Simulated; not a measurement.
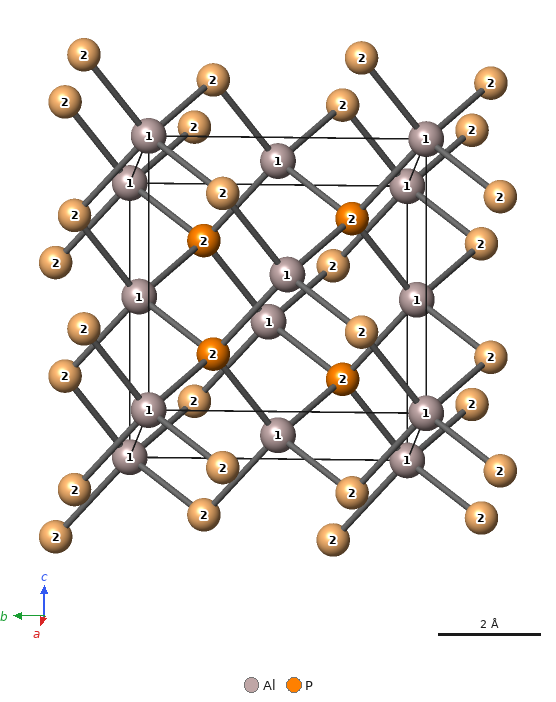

Figure 1. The structure as given in the input (ball-and-stick view of the cell 4 times as large as that of the calculation, set on its symmetry axes, seen at an oblique angle; neighbours outside the cell are drawn fainter; atoms are numbered from 1 in the order of the input). Near neighbours in the crystal (not all of them lie inside the picture): Al has 4 P at 2.38 Å; P has 4 Al at 2.38 Å.

**Single-point calculation, with input and output: AlP**

System: AlP (F-43m, 2 atoms in the cell).
Method: DFT PBE, scalar-relativistic, plane waves, PAW, no spin polarisation.

The structure was made by swapping elements on the sites of another compound; it need not be a known phase. It belongs to a series of runs on one base structure; here: band edges sought over the zone. Figures and captions count atoms from 1; the log counts them from 0 in places.

Input:
```yaml
crystal:
  lattice:
    - [0.0, 2.7538567194, 2.7538567194]
    - [2.7538567194, 0.0, 2.7538567194]
    - [2.7538567194, 2.7538567194, 0.0]
  atoms:
    - { symbol: Al, position: [0.0, 0.0, 0.0] }
    - { symbol: P, position: [0.25, 0.25, 0.25] }
basis:
  ecutwfc: 420
kpoints:
  mp_grid: { grid: [8, 8, 8] }
  band_path: { path: [VBM, CBM], npoints: 2 }
hamiltonian:
  xc: pbe
scf:
  occupations: { method: gaussian, width: 0.02 }
output:
  forces: true
  stress: true
  eigenvalues: true
checkpoint:
  read: start.run
  write: ck
  compress: false
  write_wavefunctions: false
  write_every: 100000
```

Launch command:
```bash
dft run input.yaml --threads 1 --pin off --max-ram 2560MiB --backend cpu --events-out ev --progress --plain --runs-dir out
```

Log:
```
Engine: dft, x86_64-unknown-linux-gnu
Pseudopotentials: kind: paw
Pseudopotential: Al, paw, valence charge 3, recommended cutoff 420 eV (normal), Al.paw
Pseudopotential: P, paw, valence charge 5, recommended cutoff 420 eV (normal), P.paw
Functional definition: PBE
  parameter kappa = 0.804
  parameter beta = 0.06672455060314922
  exchange = pbe_x(kappa = kappa, mu = beta*pi^2/3)
  correlation = pbe_c(beta = beta)
Crystal: 2 atoms, lattice volume = 41.769 Å³
Basis set: ecut = 420 eV, 869 PW (Γ), exchange–correlation on 54×54×54 points (8 copies of the dense FFT grid, shifted against one another)
Bands: 8, of which v1, the nominal top of the filled ones, is band 4 counted from 1 (3 counted from 0)
Symmetry: 24 space group operations
Space group: F-43m (ITA 216), of the structure as read, at distance tolerance 3.5e-5 Å
k-points: 29 of 512 (time reversal used)
Non-local potential: Al, projectors of the file, l = 0: 2, l = 1: 2, l = 2: 1
Non-local potential: P, projectors of the file, l = 0: 2, l = 1: 2, l = 2: 2
PAW form: soft (Blöchl's): semilocal exchange-correlation on the pseudo side does not see the compensation charge
PAW one-centre angular grid: Al, 110 points (default); XC on 64 Gauss nodes
PAW one-centre angular grid: P, 110 points (default); XC on 64 Gauss nodes
Initial density: read from a saved state, or passed on in memory by an earlier SCF of this step, an earlier step, the calling program or the single point that the run made first
Initial wavefunctions: pseudopotential atomic-orbital guess
Functional: x = pbe(κ = 0.804, μ = 0.2195149727645171), c = pbe(β = 0.06672455060314922)
iter 1 solved again at ethr=1.31e-7 eV; its pass at ethr=3.10e-3 eV (dr2=1.05e-5 eV) is discarded
SCF iter   1: F=—  HF=-1294.443302 eV  |F-HF|=—  |Δ(HF+E_count)|=         —  Δρ=2.62e-7  dr2=1.16e-11  ethr=1.31e-7  ⟨swp⟩=3.1  Hψ=3003  notcnv=0
eigensolver tolerance schedule: the retry pair's looser diagonalisation over-reported the residual by 905954.41 of it (diagonalisation noise at an unbounded share of the residual, at the tolerance the schedule requests for it); recorded, not acted on — ethr = c·dr2/N_el stays at c = 1.0e-1
preconditioner: auto → none  [insulator: Δε(μ)=1.632 eV  Ē_g=9.852 eV  σ=0.020 eV  W_gap=1.00  n_scr=8 (ndim 8)  ℏωp=16.3 eV  f_vac=0.000  D(μ)=0.00/eV (n_scr^D=0)  ε∞_Penn≈3.7]
SCF iter   2: F=-1294.443302 eV  HF=-1294.443302 eV  |F-HF|=2.27e-12  |Δ(HF+E_count)|=   6.53e-9  Δρ=1.79e-7  dr2=1.36e-11  ethr=1.00e-12  ⟨swp⟩=6.5  Hψ=1257  notcnv=0
SCF 1 converged in 2 iterations: F = -1294.443302 eV  dr2 = 1.36e-11
  greatest PAW one-centre occupation: 0.780 electrons in one spin orbital (limit 2), on the P atom at site 1 (counted from 0), in its partial waves of l = 0
NSCF: frozen V_eff on 16 k-points
NSCF: frozen V_eff on 16 k-points
NSCF: frozen V_eff on 16 k-points
NSCF: frozen V_eff on 5 k-points
NSCF: frozen V_eff on 5 k-points
NSCF: frozen V_eff on 11 k-points
NSCF: frozen V_eff on 9 k-points
NSCF: frozen V_eff on 5 k-points
NSCF: frozen V_eff on 9 k-points
NSCF: frozen V_eff on 4 k-points
NSCF: frozen V_eff on 6 k-points
NSCF: frozen V_eff on 4 k-points
NSCF: frozen V_eff on 6 k-points
NSCF: frozen V_eff on 4 k-points
NSCF: frozen V_eff on 6 k-points
NSCF: frozen V_eff on 4 k-points
NSCF: frozen V_eff on 2 k-points
NSCF: frozen V_eff on 4 k-points
NSCF: frozen V_eff on 2 k-points
NSCF: frozen V_eff on 3 k-points
SCF converged after 2 iterations
Free energy (F): -1294.443302 eV
Harris-Foulkes:  -1294.443302 eV  (|F-HF|=2.27e-12)
Internal energy: -1294.443302 eV  (E = F + TS)
E sigma→0 (E₀):  -1294.443302 eV
Fermi energy:    5.612543 eV
--- Per-component energies (eV) ---
  E_band       = 3.345758
  E_kinetic    = 93.111647
  E_local      = -84.132263  (includes V_loc(G=0)·N_el)
  E_nonlocal   = 44.430476
  E_hartree    = 25.465180
  E_xc         = -101.254983
  E_vxc        = -89.692124  (∫ρ·V_xc dr)
  E_paw        = -1036.836795  (= ΣΔE_a)
  E_vpaw       = -11.302329  (= ΣTr[D̂ρ^β])
  E_aug_tail   = 0.000001  (compensation charges beyond the density's cutoff)
  E_ewald      = -235.226564
  E_smearing   = -0.000000  (= −TS)
  E_closure    = -0.000000  (closes the sum)
  Σ components = -1294.443302   (vs F -1294.443302, Δ=0.00e0)
--- Forces (eV/Å), atoms counted from 1 ---
  atom   1  Al     0.00000000    -0.00000000     0.00000000
  atom   2  P     -0.00000000     0.00000000    -0.00000000
  max |Σ_I F_I| component: 1.85e-17 eV/Å
--- Stress (GPa, compression-positive) ---
        0.002680      -0.000000      -0.000000
        0.000000       0.002680       0.000000
        0.000000       0.000000       0.002680
  P = ⅓ Tr σ = 0.0027 GPa (0.027 kbar)
--- Band table (eV; the first three rows and the last of 29) ---
  k-point 0: bands = ["-6.5556", "4.7965", "4.7965", "4.7965", "7.8820", "9.3230", "9.3230", "9.3230"]
  k-point 1: bands = ["-6.3885", "3.5830", "4.6525", "4.6525", "8.3564", "9.5986", "9.5986", "9.7851"]
  k-point 2: bands = ["-5.9193", "1.6726", "4.3652", "4.3652", "8.0214", "9.9062", "9.9062", "11.5646"]
  k-point 28: bands = ["-4.2600", "-0.0515", "1.7259", "2.0735", "9.1130", "10.6065", "10.9183", "11.0873"]
```

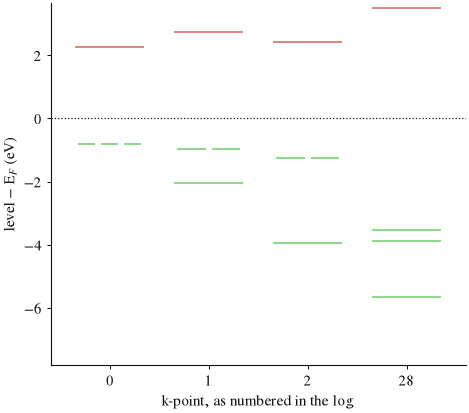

Figure 2. Kohn–Sham levels near the Fermi level (dotted) at the few k-points that the log prints; levels within 0.02 eV of each other stand side by side. Among these points the highest filled and lowest empty levels are 3.09 eV apart; the gap on the full mesh, 1.63 eV, has an edge at a point that isn't printed.

Key numbers:

| quantity | value |
| --- | --- |
| outcome | converged |
| space group (tolerance 0.01 Å) | F-43m (216) |
| electrons treated | 8 |
| free energy | −1294.4433 eV |
| Fermi energy | 5.613 eV |
| gap on the k-point mesh | 1.63 eV |
| gap on the band path | 1.63 eV |
| pressure | 0.00 GPa |
| largest force (length of the vector) | under 0.001 eV/Å |
| hardware | 1 thread of Intel Xeon @ 2.50GHz (Skylake/Cascade Lake), 189 GiB of memory available, shared host |
| wall time | 6.9 s |
| peak memory | 0.31 GiB |
